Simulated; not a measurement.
# InCl: biaxial against axial strain

This session takes InCl and sets out to map the energy over biaxial and axial strain.

Program: an electronic-structure code. Level of theory: DFT PBEsol, scalar-relativistic, plane waves, PAW. These are calculated values, not measurements.

**1. The starting structure**

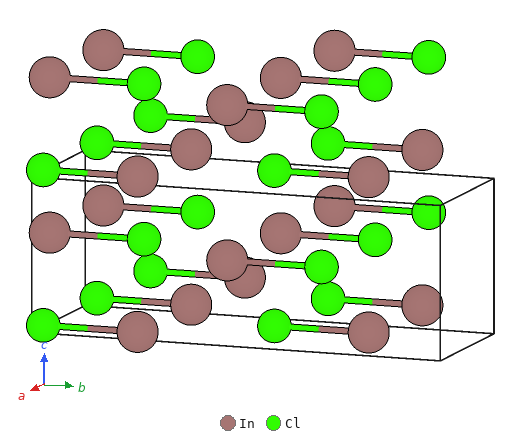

The starting structure, seen slightly off an axis (indium brown, chlorine green). 2×1×2 cells are drawn. The cell drawn here is the conventional one.

Structure file:

```xyz
4
Lattice="2.1634 -6.1076 0.0000 2.1634 6.1076 0.0000 0.0000 0.0000 4.4337" Properties=species:S:1:pos:R:3 pbc="T T T"
In    2.1634    1.3400    3.3253
In    2.1634   -1.3400    1.1084
Cl    2.1634   -4.1584    1.1084
Cl    2.1634    4.1584    3.3253
```

The structure comes from the Materials Project (structure only).

**2. Probe: one point at the start**

The input, input.yaml:

```yaml
crystal:
  lattice:
    - [2.1634359869, -6.1076366535, 0.0]
    - [2.1634359869, 6.1076366535, 0.0]
    - [0.0, 0.0, 4.43369647]
  atoms:
    - { symbol: In, position: [0.39030126, 0.60969874, 0.75] }
    - { symbol: In, position: [0.60969874, 0.39030126, 0.25] }
    - { symbol: Cl, position: [0.8404269, 0.1595731, 0.25] }
    - { symbol: Cl, position: [0.1595731, 0.8404269, 0.75] }
basis:
  ecutwfc: 420
kpoints:
  mp_grid: { grid: [4, 4, 4] }
hamiltonian:
  xc: pbesol
scf:
  occupations: { method: gaussian, width: 0.1 }
output:
  forces: true
  stress: true
  eigenvalues: true
```

The run is started by

```bash
$ dft run input.yaml --threads 1 --pin off --max-ram 1228MiB --backend cpu --events-out ev --progress --plain --runs-dir out
```

Log, shortened:

```text
[...]
SCF converged after 7 iterations
Free energy (F): -13175.484798 eV
[...]
E sigma→0 (E₀):  -13175.484798 eV
Fermi energy:    5.865723 eV
[...]
--- Forces (eV/Å), atoms counted from 1 ---
  atom   1  In     0.00000000     0.07283054     0.00000000
  atom   2  In    -0.00000000    -0.07283054     0.00000000
  atom   3  Cl     0.00000000    -0.06143331     0.00000000
  atom   4  Cl    -0.00000000     0.06143331     0.00000000
[...]
--- Stress (GPa, compression-positive) ---
       -1.205002      -0.000000      -0.000000
       -0.000000      -0.925546      -0.000000
       -0.000000      -0.000000      -1.307382
  P = ⅓ Tr σ = -1.1460 GPa (-11.460 kbar)
--- Band table (eV; the first three rows and the last of 21) ---
  k-point 0: bands = ["-10.0457", "-9.8007", "-8.7247", "-8.7127", "-8.6801", "-8.6656", "-8.6525", "-8.6440", "-8.6260", "-8.6248", "-8.5569", "-8.4191", "0.4852", "0.8649", "1.0588", "1.4468", "1.7055", "2.2654", "2.3403", "4.2043", "8.6191", "9.3596", "9.3857", "10.0195"]
[...]
```

It took 4.3 s on 1 thread of an Arm CPU, shared host; peak memory 0.37 GiB.

No relaxation comes first: the listed cell is the starting point.

**3. The reference: the undisturbed cell on the scan's mesh**

Edit input.yaml of step 2 so:

```diff
@@ -13,3 +13,3 @@
 kpoints:
-  mp_grid: { grid: [4, 4, 4] }
+  mp_grid: { grid: [8, 8, 6] }
 hamiltonian:
@@ -17,3 +17,3 @@
 scf:
-  occupations: { method: gaussian, width: 0.1 }
+  occupations: { method: gaussian, width: 0.05 }
 output:
```

The run is started by

```bash
$ dft run input.yaml --threads 1 --pin off --max-ram 1228MiB --backend cpu --events-out ev --progress --plain --runs-dir out
```

Log, shortened:

```text
Warning: RAYON_NUM_THREADS=1 ignored (pool sized by the plan → 1); use --threads N
[...]
Pseudopotentials: kind: paw
Pseudopotential: In, paw, valence charge 13, recommended cutoff 420 eV (normal), In.paw
Pseudopotential: Cl, paw, valence charge 7, recommended cutoff 420 eV (normal), Cl.paw
Functional definition: PBEsol
[...]
Crystal: 4 atoms, lattice volume = 117.169 Å³
Basis set: ecut = 420 eV, 2269 PW (Γ), exchange–correlation on 90×90×60 points (8 copies of the dense FFT grid, shifted against one another)
Bands: 24, of which v1, the nominal top of the filled ones, is band 20 counted from 1 (19 counted from 0)
Symmetry: 8 space group operations
Space group: Cmcm (ITA 63), of the structure as read, at distance tolerance 4.9e-5 Å
k-points: 84 of 384
[...]
SCF iter   1: F=—  HF=-13175.499091 eV  |F-HF|=—  |Δ(HF+E_count)|=         —  Δρ=4.53e-3  dr2=3.77e-2  ethr=1.77e-3  ⟨swp⟩=6.4  Hψ=9223  notcnv=0
[...]
SCF iter   7: F=-13175.484303 eV  HF=-13175.484302 eV  |F-HF|=1.74e-9  |Δ(HF+E_count)|=   1.12e-7  Δρ=2.38e-6  dr2=6.27e-9  ethr=2.50e-10  ⟨swp⟩=5.2  Hψ=7596  notcnv=0
[...]
SCF converged after 7 iterations
Free energy (F): -13175.484303 eV
[...]
E sigma→0 (E₀):  -13175.484303 eV
Fermi energy:    5.732115 eV
[...]
--- Forces (eV/Å), atoms counted from 1 ---
  atom   1  In     0.00000000     0.06475290     0.00000000
  atom   2  In    -0.00000000    -0.06475290     0.00000000
  atom   3  Cl     0.00000000    -0.05514996     0.00000000
  atom   4  Cl    -0.00000000     0.05514996     0.00000000
[...]
--- Stress (GPa, compression-positive) ---
       -1.229295      -0.000000       0.000000
       -0.000000      -0.969165      -0.000000
        0.000000      -0.000000      -1.274975
  P = ⅓ Tr σ = -1.1578 GPa (-11.578 kbar)
--- Band table (eV; the first three rows and the last of 84) ---
[... band rows left out ...]
[...]
```

Wall time 15 s (1 thread of an Arm CPU, shared host); peak memory 0.47 GiB.

Reference values: F = -13175.4843 eV; pressure -1.16 GPa; largest force 0.065 eV/Å; gap on the mesh 1.05 eV.

**4. Setting up biaxial against axial strain**

The cell is strained by p along both x and y and by q along z, with fractional coordinates fixed.

**5. Point p = -0.080, q = -0.080**

Edit input.yaml of step 3 so:

```diff
@@ -2,5 +2,5 @@
   lattice:
-    - [2.1634359869, -6.1076366535, 0.0]
-    - [2.1634359869, 6.1076366535, 0.0]
-    - [0.0, 0.0, 4.43369647]
+    - [1.9903611079, -5.6190257212, 0.0]
+    - [1.9903611079, 5.6190257212, 0.0]
+    - [0.0, 0.0, 4.0790007524]
   atoms:
```

The run is started by

```bash
$ dft run input.yaml --threads 1 --pin off --max-ram 1228MiB --backend cpu --events-out ev --progress --plain --runs-dir out
```

Log, shortened:

```text
Warning: RAYON_NUM_THREADS=1 ignored (pool sized by the plan → 1); use --threads N
[...]
[... 4 set-up lines as earlier in the session ...]
[...]
Crystal: 4 atoms, lattice volume = 91.238 Å³
Basis set: ecut = 420 eV, 1761 PW (Γ), exchange–correlation on 80×80×60 points (8 copies of the dense FFT grid, shifted against one another)
Bands: 24, of which v1, the nominal top of the filled ones, is band 20 counted from 1 (19 counted from 0)
[... 1 set-up line as earlier in the session ...]
Space group: Cmcm (ITA 63), of the structure as read, at distance tolerance 4.5e-5 Å
k-points: 84 of 384
[...]
SCF iter   1: F=—  HF=-13175.045903 eV  |F-HF|=—  |Δ(HF+E_count)|=         —  Δρ=5.95e-3  dr2=4.66e-2  ethr=1.77e-3  ⟨swp⟩=6.4  Hψ=9474  notcnv=0
[...]
SCF iter   6: F=-13175.029671 eV  HF=-13175.029671 eV  |F-HF|=6.26e-10  |Δ(HF+E_count)|=   7.57e-7  Δρ=8.16e-6  dr2=9.95e-8  ethr=2.50e-10  ⟨swp⟩=3.8  Hψ=9495  notcnv=0
[...]
SCF converged after 6 iterations
Free energy (F): -13175.029671 eV
[...]
E sigma→0 (E₀):  -13175.029548 eV
Entropy (-TS):   -0.000245 eV (-0.061 meV/atom)
Fermi energy:    9.380438 eV
[...]
--- Forces (eV/Å), atoms counted from 1 ---
  atom   1  In     0.00000000    -0.96358103     0.00000000
  atom   2  In     0.00000000     0.96358103     0.00000000
  atom   3  Cl     0.00000000    -0.50487281     0.00000000
  atom   4  Cl     0.00000000     0.50487281     0.00000000
[...]
--- Stress (GPa, compression-positive) ---
        7.732561       0.000000       0.000000
        0.000000      10.384590       0.000000
        0.000000       0.000000       8.693614
  P = ⅓ Tr σ = 8.9369 GPa (89.369 kbar)
--- Band table (eV; the first three rows and the last of 84) ---
[... band rows left out ...]
[...]
```

It took 13 s on 1 thread of an Arm CPU, shared host; peak memory 0.43 GiB.

**6. Point p = -0.080, q = 0.000**

Edit input.yaml of step 5 so:

```diff
@@ -4,3 +4,3 @@
     - [1.9903611079, 5.6190257212, 0.0]
-    - [0.0, 0.0, 4.0790007524]
+    - [0.0, 0.0, 4.43369647]
   atoms:
```

The run is started by

```bash
$ dft run input.yaml --threads 1 --pin off --max-ram 1228MiB --backend cpu --events-out ev --progress --plain --runs-dir out
```

Log, shortened:

```text
Warning: RAYON_NUM_THREADS=1 ignored (pool sized by the plan → 1); use --threads N
[...]
[... 4 set-up lines as earlier in the session ...]
[...]
Crystal: 4 atoms, lattice volume = 99.172 Å³
Basis set: ecut = 420 eV, 1951 PW (Γ), exchange–correlation on 80×80×60 points (8 copies of the dense FFT grid, shifted against one another)
Bands: 24, of which v1, the nominal top of the filled ones, is band 20 counted from 1 (19 counted from 0)
[... 1 set-up line as earlier in the session ...]
Space group: Cmcm (ITA 63), of the structure as read, at distance tolerance 4.6e-5 Å
k-points: 84 of 384
[...]
SCF iter   1: F=—  HF=-13175.326809 eV  |F-HF|=—  |Δ(HF+E_count)|=         —  Δρ=5.38e-3  dr2=4.11e-2  ethr=1.77e-3  ⟨swp⟩=6.5  Hψ=9390  notcnv=0
[...]
SCF iter   7: F=-13175.311143 eV  HF=-13175.311143 eV  |F-HF|=2.02e-10  |Δ(HF+E_count)|=   5.91e-8  Δρ=2.66e-6  dr2=5.47e-9  ethr=2.50e-10  ⟨swp⟩=4.6  Hψ=7182  notcnv=0
[...]
SCF converged after 7 iterations
Free energy (F): -13175.311143 eV
[...]
E sigma→0 (E₀):  -13175.311143 eV
Fermi energy:    7.941765 eV
[...]
--- Forces (eV/Å), atoms counted from 1 ---
  atom   1  In     0.00000000    -0.76124975     0.00000000
  atom   2  In    -0.00000000     0.76124975     0.00000000
  atom   3  Cl     0.00000000    -0.52106933     0.00000000
  atom   4  Cl    -0.00000000     0.52106933     0.00000000
[...]
--- Stress (GPa, compression-positive) ---
        2.980685      -0.000000       0.000000
       -0.000000       7.243334      -0.000000
        0.000000      -0.000000       3.065097
  P = ⅓ Tr σ = 4.4297 GPa (44.297 kbar)
--- Band table (eV; the first three rows and the last of 84) ---
[... band rows left out ...]
[...]
```

Wall time 14 s (1 thread of an Arm CPU, shared host); peak memory 0.44 GiB.

**7. At p = -0.080, q = 0.080**

Edit input.yaml of step 6 so:

```diff
@@ -4,3 +4,3 @@
     - [1.9903611079, 5.6190257212, 0.0]
-    - [0.0, 0.0, 4.43369647]
+    - [0.0, 0.0, 4.7883921876]
   atoms:
```

The run is started by

```bash
$ dft run input.yaml --threads 1 --pin off --max-ram 1228MiB --backend cpu --events-out ev --progress --plain --runs-dir out
```

Log, shortened:

```text
[...]
SCF converged after 6 iterations
Free energy (F): -13175.367845 eV
[...]
E sigma→0 (E₀):  -13175.367845 eV
Fermi energy:    6.739223 eV
[...]
--- Forces (eV/Å), atoms counted from 1 ---
  atom   1  In     0.00000000    -0.57793081     0.00000000
  atom   2  In     0.00000000     0.57793081     0.00000000
  atom   3  Cl     0.00000000    -0.50609448     0.00000000
  atom   4  Cl     0.00000000     0.50609448     0.00000000
[...]
--- Stress (GPa, compression-positive) ---
        0.497510       0.000000       0.000000
        0.000000       4.888921       0.000000
        0.000000       0.000000      -0.475905
  P = ⅓ Tr σ = 1.6368 GPa (16.368 kbar)
--- Band table (eV; the first three rows and the last of 84) ---
  k-point 0: bands = ["-9.5255", "-9.2004", "-7.7139", "-7.7108", "-7.6715", "-7.6504", "-7.6227", "-7.6196", "-7.6014", "-7.5731", "-7.5069", "-7.2978", "1.2784", "1.3566", "1.6356", "1.7720", "2.7881", "3.0437", "3.3516", "4.9335", "10.0096", "10.5255", "10.8150", "11.1612"]
[...]
```

Wall time 15 s (1 thread of an Arm CPU, shared host); peak memory 0.46 GiB.

**8. p = 0.000, q = -0.080**

Edit input.yaml of step 7 so:

```diff
@@ -2,5 +2,5 @@
   lattice:
-    - [1.9903611079, -5.6190257212, 0.0]
-    - [1.9903611079, 5.6190257212, 0.0]
-    - [0.0, 0.0, 4.7883921876]
+    - [2.1634359869, -6.1076366535, 0.0]
+    - [2.1634359869, 6.1076366535, 0.0]
+    - [0.0, 0.0, 4.0790007524]
   atoms:
```

The run is started by

```bash
$ dft run input.yaml --threads 1 --pin off --max-ram 1228MiB --backend cpu --events-out ev --progress --plain --runs-dir out
```

Log, shortened:

```text
[...]
SCF converged after 7 iterations
Free energy (F): -13175.481107 eV
[...]
E sigma→0 (E₀):  -13175.481107 eV
Fermi energy:    6.839623 eV
[...]
--- Forces (eV/Å), atoms counted from 1 ---
  atom   1  In     0.00000000    -0.08536154     0.00000000
  atom   2  In    -0.00000000     0.08536154     0.00000000
  atom   3  Cl    -0.00000000    -0.04871367     0.00000000
  atom   4  Cl     0.00000000     0.04871367     0.00000000
[...]
--- Stress (GPa, compression-positive) ---
        1.014447      -0.000000       0.000000
       -0.000000       0.560624      -0.000000
        0.000000      -0.000000       1.594964
  P = ⅓ Tr σ = 1.0567 GPa (10.567 kbar)
--- Band table (eV; the first three rows and the last of 84) ---
  k-point 0: bands = ["-9.4967", "-9.1539", "-7.7821", "-7.7639", "-7.7373", "-7.7014", "-7.6950", "-7.6807", "-7.6758", "-7.6564", "-7.5766", "-7.4424", "1.0269", "1.6077", "1.8856", "2.1128", "2.3170", "2.7565", "3.1493", "5.3368", "9.4609", "10.3853", "10.9054", "11.0638"]
[...]
```

It took 16 s on 1 thread of an Arm CPU, shared host; peak memory 0.46 GiB.

(Part 1 of 2 ends here.)
